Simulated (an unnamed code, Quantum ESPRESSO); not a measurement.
**AlN (P6_3mc): modes at Γ and the response to a field**

Aim: the zone-centre modes of AlN (P6_3mc).

Main program and level: Quantum ESPRESSO 7.5; DFT PBE, scalar-relativistic, plane waves, GBRV ultrasoft pseudopotentials.

**What experiment says.**

For AlN, wurtzite (literature value), “Electronic structure and chemical bonding anisotropy investigation of wurtzite AlN” (2011, arxiv:1112.6088) quotes earlier work: lattice constant a (a lattice parameter, reported experimental value) 3.111 Å [Literature experimental value cited in the paper's theory part].

For AlN, wurtzite (20 um thick crystal grown on sapphire by vapor phase epitaxy, 300 K), “Bond-bending modes and stability of tetrahedral semiconductors under high pressure: a puzzle of AlN” (2003, arxiv:cond-mat/0301045) gives, by Raman, backscattering, 514.5 nm: Raman mode (E2(low), bond-bending E2^1) 249 cm⁻¹; Raman mode (A1(TO)) 610 cm⁻¹; Raman mode (E2(high), E2^2) 657 cm⁻¹; Raman mode (E1(TO)) 669 cm⁻¹.

Most raw output is cut from this account.

The database entry behind the starting cell differs from later determinations by our own check (inner coordinate u about 0.002 short), so it need not match the best structure at ambient conditions.

### Step 1. The structure

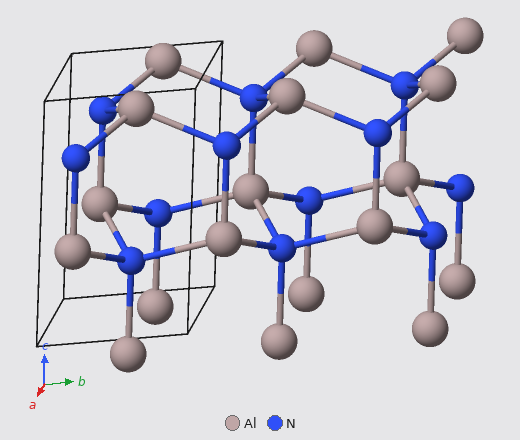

Start, viewed slightly off an axis; aluminium light grey, nitrogen blue. 2×3×1 cells are drawn. Some periodic images of atoms are drawn too.

Structure file:

```cif
data_structure
_symmetry_space_group_name_H-M 'P6_3mc'
_symmetry_Int_Tables_number 186
_cell_length_a 3.1130
_cell_length_b 3.1130
_cell_length_c 4.9810
_cell_angle_alpha 90.000
_cell_angle_beta 90.000
_cell_angle_gamma 120.000
_cell_volume 41.80
loop_
_atom_site_label
_atom_site_type_symbol
_atom_site_symmetry_multiplicity
_atom_site_Wyckoff_symbol
_atom_site_fract_x
_atom_site_fract_y
_atom_site_fract_z
_atom_site_occupancy
Al1 Al 2 b 0.33333 0.66667 0.00000 1
N1 N 2 b 0.33333 0.66667 0.38000 1
```

### Step 2. A first look

A cheap run with smearing and empty bands tells whether the crystal has a gap, which decides between fixed occupations and smearing later on.

Input file probe.in:

```
 &control
    calculation='scf',
    prefix='x',
    outdir='./tmp',
    pseudo_dir='./pseudo',
    tprnfor=.true.,
    tstress=.true.,
    verbosity='high',
 /
 &system
    ibrav=4,
    celldm(1)=5.88271743,
    celldm(3)=1.60006425,
    nat=4,
    ntyp=2,
    ecutwfc=45.0,
    ecutrho=270.0,
    occupations='smearing',
    smearing='gaussian',
    degauss=0.01,
 /
 &electrons
    conv_thr=1.0d-07,
    mixing_beta=0.7,
    electron_maxstep=100,
 /
ATOMIC_SPECIES
 Al     26.9815  Al.upf
 N      14.0070  N.upf
ATOMIC_POSITIONS crystal
 Al     0.333333330   0.666666670   0.000000000
 Al     0.666666670   0.333333330   0.500000000
 N      0.333333330   0.666666670   0.380000000
 N      0.666666670   0.333333330   0.880000000
K_POINTS automatic
 6 6 4 0 0 0
```

The run is started by

```console
OMP_NUM_THREADS=1 mpirun -n 4 pw.x -nk 4 -in probe.in > probe.out
```

Run time: 2 s. Hardware: 4 MPI ranks of AMD EPYC 9R45, shared host.

Read from the output:

```
volume per atom   : 10.45 Å³
pressure          : 4.229 GPa
gap on the k-mesh : 4.202 eV
```

A gap of 4.2 eV opens on this mesh, so the crystal is taken as an insulator; the start stands at 4.2 GPa.

### Step 3. Relaxing the cell and atoms

Frequencies change by per cents with a per cent of volume, so the structure is first brought to rest at this level of theory.

Input file relax.in:

```
 &control
    calculation='vc-relax',
    prefix='x',
    outdir='./tmp',
    pseudo_dir='./pseudo',
    tprnfor=.true.,
    tstress=.true.,
    forc_conv_thr=2.0d-05,
    etot_conv_thr=1.0d-07,
    nstep=40,
 /
 &system
    ibrav=4,
    celldm(1)=5.88271743,
    celldm(3)=1.60006425,
    nat=4,
    ntyp=2,
    ecutwfc=45.0,
    ecutrho=270.0,
    occupations='fixed',
    nbnd=10,
 /
 &electrons
    conv_thr=1.0d-11,
    mixing_beta=0.7,
    electron_maxstep=100,
 /
 &ions
 /
 &cell
    press_conv_thr=0.1,
 /
ATOMIC_SPECIES
 Al     26.9815  Al.upf
 N      14.0070  N.upf
ATOMIC_POSITIONS crystal
 Al     0.333333330   0.666666670   0.000000000
 Al     0.666666670   0.333333330   0.500000000
 N      0.333333330   0.666666670   0.380000000
 N      0.666666670   0.333333330   0.880000000
K_POINTS automatic
 9 9 4 0 0 0
```

The run is started by

```console
OMP_NUM_THREADS=1 mpirun -n 4 pw.x -nk 4 -in relax.in > relax.out
```

Wall time 7.4 s (4 MPI ranks); 29 s of CPU time.

Step by step:

```
step  energy less that of the first step (eV)  largest force (eV/Å)  pressure (GPa)  volume (Å³)
   1                                   0.0000                0.1267            4.24        41.80
   2                                  -0.0127                0.0140           -0.09        42.71
   3                                  -0.0127                0.0061           -0.01        42.69
   4                                  -0.0127                0.0022            0.01        42.69
   5                                  -0.0127                0.0004            0.01        42.69
   6                                  -0.0127                0.0003            0.00        42.69
   7                                  -0.0129                0.0003           -0.01        42.69
```

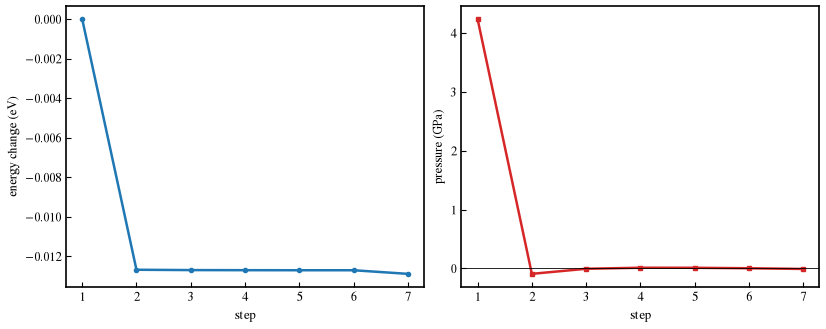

Energy and pressure along the relaxation.

```
conventional cell, symmetrised  before  after  change
                         a (Å)   3.113  3.132  +0.6 %
                         b (Å)   3.113  3.132  +0.6 %
                         c (Å)   4.981  5.025  +0.9 %
              volume (Å³/atom)   10.45  10.67  +2.1 %
```

The relaxed structure:

```
CELL_PARAMETERS angstrom
3.13218 0.00000 0.00000
-1.56609 2.71254 0.00000
0.00000 0.00000 5.02455
ATOMIC_POSITIONS crystal
Al 0.33333 0.66667 0.99933
Al 0.66667 0.33333 0.49933
N 0.33333 0.66667 0.38067
N 0.66667 0.33333 0.88067
```

The last row of the table of steps is pw.x's closing run on a basis chosen anew for the final cell, so its energy can jump.

Numbers from this step:

```yaml
volume_per_atom: 10.67 Å³
pressure: -0.009333 GPa
gap_on_the_k_mesh: 4.006 eV
```

The volume changes by +2.1 % from the cell with which this run began.

### Step 4. Self-consistent run for the response

Perturbation theory inherits every error of the wavefunctions, so the threshold is set near the limit of the arithmetic. With a gap, occupations are fixed, which also allows the response to an electric field.

Input file scf.in:

```
 &control
    calculation='scf',
    prefix='x',
    outdir='./tmp',
    pseudo_dir='./pseudo',
    tprnfor=.true.,
    tstress=.true.,
 /
 &system
    ibrav=4,
    celldm(1)=5.91895373,
    celldm(3)=1.60417248,
    nat=4,
    ntyp=2,
    ecutwfc=45.0,
    ecutrho=270.0,
    occupations='fixed',
    nbnd=10,
 /
 &electrons
    conv_thr=1.0d-12,
    mixing_beta=0.7,
    electron_maxstep=100,
 /
ATOMIC_SPECIES
 Al     26.9815  Al.upf
 N      14.0070  N.upf
ATOMIC_POSITIONS crystal
 Al     0.333333333   0.666666667  -0.000673573
 Al     0.666666667   0.333333333   0.499326427
 N      0.333333333   0.666666667   0.380673573
 N      0.666666667   0.333333333   0.880673573
K_POINTS automatic
 9 9 4 0 0 0
```

The run is started by

```console
OMP_NUM_THREADS=1 mpirun -n 4 pw.x -nk 4 -in scf.in > scf.out
```

It took 2.7 s on 4 MPI ranks.

The cell stands at -0.0093 GPa, close enough for phonons.

### Step 5. Linear response at Γ

At q = 0 one unit cell holds all displacements; symmetry groups them into irreducible representations that are solved one by one. The response to a field gives ε∞ and the Born charges, which polar modes need.

Input file ph.in:

```
phonons
 &inputph
    prefix='x',
    outdir='./tmp',
    fildyn='g.dyn',
    tr2_ph=1.0d-18,
    epsil=.true.,
 /
0.000000000 0.000000000 0.000000000
```

The run is started by

```console
OMP_NUM_THREADS=1 mpirun -n 4 ph.x -nk 4 -in ph.in > ph.out
```

The job ended after 26 s (4 MPI ranks).

Read from the output:

```
miss of the charge sum rule                                       : 0.003980 e
largest acoustic frequency at the zone centre before the sum rule : -20.85 cm⁻¹
highest optical zone-centre mode (no LO-TO term)                  : 705.6 cm⁻¹
lowest optical zone-centre mode                                   : 235.8 cm⁻¹
mean high-frequency dielectric constant                           : 4.563
largest Born charge in size (third of the trace)                  : 2.588 e
```

Born charge (rows field, columns displacement), before the sum rule (e), principal values of the symmetric part by kind of site:

```
atom  atoms with these values    low  middle   high   mean
 Al1                        2   2.53    2.53   2.69   2.59
  N3                        2  -2.69   -2.54  -2.54  -2.59
```

In full for Al1:

```
2.53 0.00 0.00
0.00 2.53 0.00
0.00 0.00 2.69
```

High-frequency dielectric tensor:

```
4.49 0.00 0.00
0.00 4.49 0.00
0.00 0.00 4.71
```

The acoustic modes at Γ come out as far as 20.9 cm⁻¹ from zero, where they should vanish, a sizeable error of basis and grid; the Born charges miss their sum rule by 0.0040 e, which is good.

### Step 6. Modes with the sum rule

A rigid shift of the crystal must cost nothing, but grids and finite bases break this; the acoustic sum rule is imposed before the matrix is diagonalised again. With Born charges the intensities follow, and the static dielectric tensor.

Input file dynmat.in:

```
 &input
    fildyn='g.dyn',
    asr='simple',
    fileig='dynmat.eig',
    lperm=.true.,
 /
```

The run is started by

```console
dynmat.x -in dynmat.in > dynmat.out
```

It took 0.59 s on 1 thread.

Numbers from this step:

- highest optical zone-centre mode (no LO-TO term): 705.9 cm⁻¹
- mean static dielectric constant: 8.811

Unit eigenvectors of the mass-weighted matrix after the sum rule; no LO-TO term. Modes at Γ, with each element's share of the kinetic energy:

```
mode  frequency (cm⁻¹)  symmetry  Al %  N %
   1               0.0  acoustic    66   34
   2               0.0  acoustic    66   34
   3               0.0  acoustic    66   34
   4             235.8        E2    71   29
   5             235.8        E2    71   29
   6             536.3        B1   100    0
   7             595.5        A1    34   66
   8             636.0        E2    29   71
   9             636.0        E2    29   71
  10             648.6        E1    34   66
  11             648.6        E1    34   66
  12             705.9        B1     0  100
```

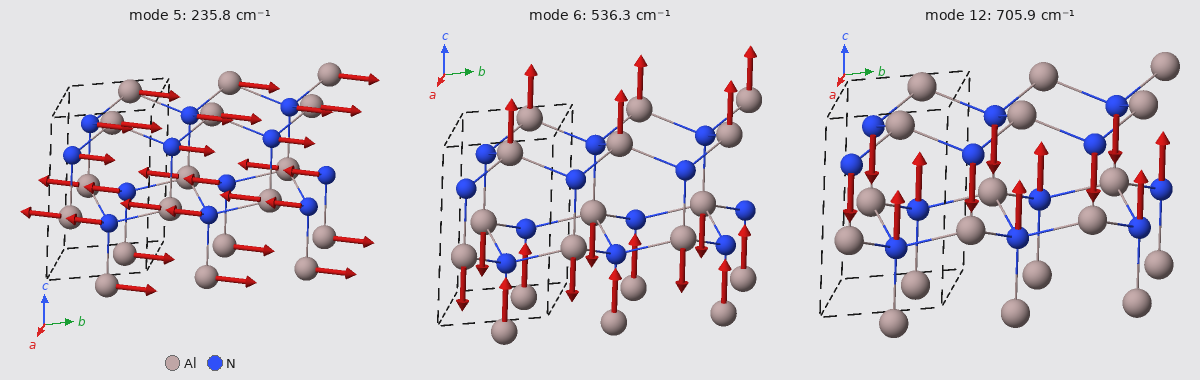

Displacement patterns of modes 5, 6 and 12 at Γ; arrows are exaggerated. 2×3×1 cells are drawn. Some periodic images of atoms are drawn too.

Degenerate modes summed, no LO-TO term. Infrared lines, with heights relative to the strongest:

```
position (cm⁻¹)  lines merged  label  IR intensity, relative
            236             2     E2                     0.0
            536             1     B1                     0.0
            596             1     A1                      56
            636             2     E2                     0.0
            649             2     E1                     100
            706             1     B1                     0.0
```

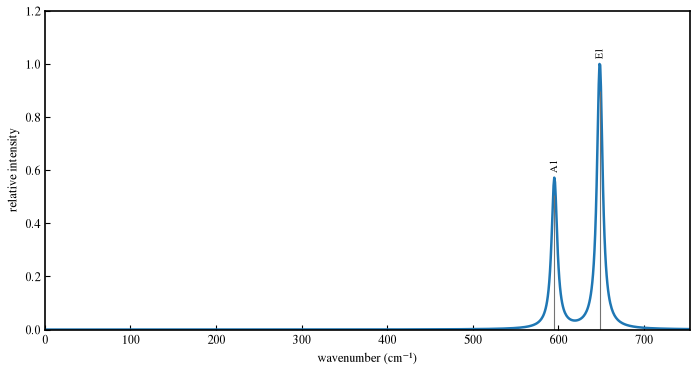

The infrared spectrum, broadened with Lorentzians of width 8 cm⁻¹; bars mark the lines.

Static dielectric tensor (ions relaxed, fixed cell):

```
8.31 0.00 0.00
0.00 8.31 0.00
0.00 0.00 9.81
```

The rule also moves an optical mode by 0.4 cm⁻¹.

### Step 7. Sum rules set otherwise (asr no)

Without the rule the raw error of the acoustic modes shows.

Input file dynmat.in:

```
 &input
    fildyn='g.dyn',
    asr='no',
    fileig='dynmat.eig',
    lperm=.true.,
 /
```

The run is started by

```console
dynmat.x -in dynmat.in > dynmat.out
```

It took 0.58 s on 1 thread.

This step gave:

```
highest optical zone-centre mode (no LO-TO term) : 705.6 cm⁻¹
mean static dielectric constant                  : 8.814
```

Zone-centre frequencies as printed; negative means imaginary. Modes:

```
mode  frequency (cm⁻¹)
   1            -20.85
   2              3.15
   3              3.15
   4             235.8
   5             235.8
   6             535.9
   7             595.1
   8               636
   9               636
  10             648.6
  11             648.6
  12             705.6
```

Against the first rule no mode moves by more than 20.9 cm⁻¹.

### Step 8. Sum rules set otherwise (asr crystal)

The rule can be imposed in more than one way; the choices should agree where the raw error is small.

Input file dynmat.in:

```
 &input
    fildyn='g.dyn',
    asr='crystal',
    fileig='dynmat.eig',
    lperm=.true.,
 /
```

The run is started by

```console
dynmat.x -in dynmat.in > dynmat.out
```

Elapsed: 0.58 s, on 1 thread.

This step gave:

| Property | Result |
| --- | --- |
| mean static dielectric constant | 8.813 |

Zone-centre frequencies as printed; negative means imaginary. Modes:

```
mode  frequency (cm⁻¹)
   1                 0
   2                 0
   3                 0
   4             235.8
   5             235.8
   6             535.9
   7             595.1
   8               636
   9               636
  10             648.6
  11             648.6
  12             705.6
```

Against the first rule no mode moves by more than 0.5 cm⁻¹.

### Step 9. The LO-TO splitting (1 0 0)

A longitudinal polar mode sets up a macroscopic field that stiffens it; the term hangs on the direction from which q goes to zero.

Input file dynmat.in:

```
 &input
    fildyn='g.dyn',
    asr='simple',
    fileig='dynmat.eig',
    q(1)=1.0,
    q(2)=0.0,
    q(3)=0.0,
 /
```

The run is started by

```console
dynmat.x -in dynmat.in > dynmat.out
```

It took 0.58 s on 1 thread.

Read from the output:

| Item | Value |
| --- | --- |
| highest mode moved by the LO-TO term | 882.3 cm⁻¹ |

Zone-centre frequencies as printed; negative means imaginary. Modes:

```
mode  frequency (cm⁻¹)
   1                 0
   2                 0
   3                 0
   4             235.8
   5             235.8
   6             536.3
   7             595.5
   8               636
   9               636
  10             648.6
  11             705.9
  12             882.3
```

The field moves one mode, from 649 to 882 cm⁻¹; the others stay.

### Step 10. The LO-TO splitting (0 0 1)

Input file dynmat.in:

```
 &input
    fildyn='g.dyn',
    asr='simple',
    fileig='dynmat.eig',
    q(1)=0.0,
    q(2)=0.0,
    q(3)=1.0,
 /
```

The run is started by

```console
dynmat.x -in dynmat.in > dynmat.out
```

Elapsed: 0.58 s, on 1 thread.

Read from the output:

* highest mode moved by the LO-TO term: 859.8 cm⁻¹

Zone-centre frequencies as printed; negative means imaginary. Modes:

```
mode  frequency (cm⁻¹)
   1                 0
   2                 0
   3                 0
   4             235.8
   5             235.8
   6             536.3
   7               636
   8               636
   9             648.6
  10             648.6
  11             705.9
  12             859.8
```

The field moves one mode, from 596 to 860 cm⁻¹; the others stay.

### Step 11. The LO-TO splitting (1 1 1)

Input file dynmat.in:

```
 &input
    fildyn='g.dyn',
    asr='simple',
    fileig='dynmat.eig',
    q(1)=1.0,
    q(2)=1.0,
    q(3)=1.0,
 /
```

The run is started by

```console
dynmat.x -in dynmat.in > dynmat.out
```

Wall time 0.57 s (1 thread).

Numbers from this step:

```yaml
highest_mode_moved_by_the_lo_to_term: 875.5 cm⁻¹
```

Zone-centre frequencies as printed; negative means imaginary. Modes:

```
mode  frequency (cm⁻¹)
   1                 0
   2                 0
   3                 0
   4             235.8
   5             235.8
   6             536.3
   7             613.1
   8               636
   9               636
  10             648.6
  11             705.9
  12             875.5
```

The field moves 2 modes; the highest of them now lies at 876 cm⁻¹, where the highest that moved away lay at 649.

(Part 1 of 2 ends here.)

[Host names and launcher messages were left out of these logs when they were recorded.]

[Logs are printed without paths, hosts, clocks, repeated set-up lines and the standing remarks that a program may print on its own settings, such as how far it seeks lower states.]

[Hosts, paths, dates, database ids (printed as entryN), source tags and the programs' standing remarks are cut or masked in the printed files.]
